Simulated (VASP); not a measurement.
# How the atoms sit in CaZn₂Sb₂

CaZn₂Sb₂ in the trigonal space group P3̄m1, with a = 4.380 Å and c = 7.124 Å. The picture shows the structure after relaxing cell and atoms with PBEsol with D3(BJ) dispersion in VASP.

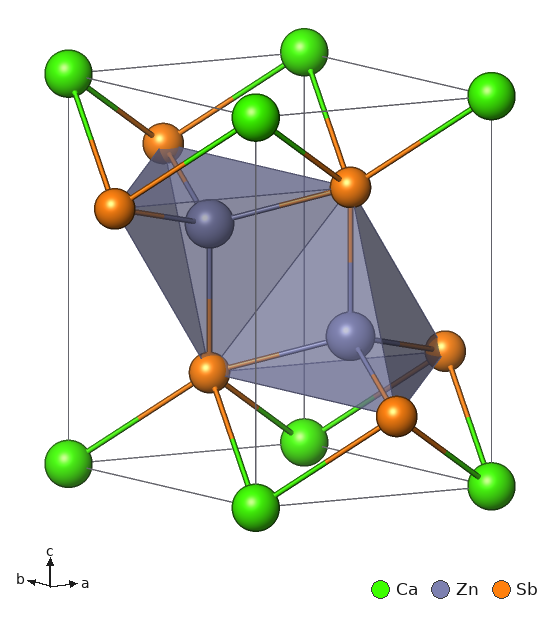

The Zn atoms sit inside the shaded polyhedra. Thin lines mark the conventional cell. Atoms beyond the cell are drawn where they complete the neighbours of those inside.

Each Ca has six Sb neighbours, 3.11 Å away, at the corners of a regular octahedron. Around each Zn lie four Sb, at the corners of a tetrahedron, 2.65–2.72 Å away. The CaSb₆ octahedra share edges with one another. The ZnSb₄ tetrahedra share edges and corners with one another. Each Sb is bound to three Ca and four Zn. The bonds link all atoms into one three-dimensional net.

With 1 formula unit in a cell of 118.4 Å³ the density is 5.81 g/cm³. The relaxed cell's volume is 7.2 % smaller than the measured one.

Run time: 2.1 min on 2 MPI ranks of AMD EPYC 9R45 (Zen 5), shared host (VASP, cell relaxation, PBEsol+D3(BJ), CaZn2Sb2, 5 atoms, k-mesh 5×5×3, cutoff 520 eV).
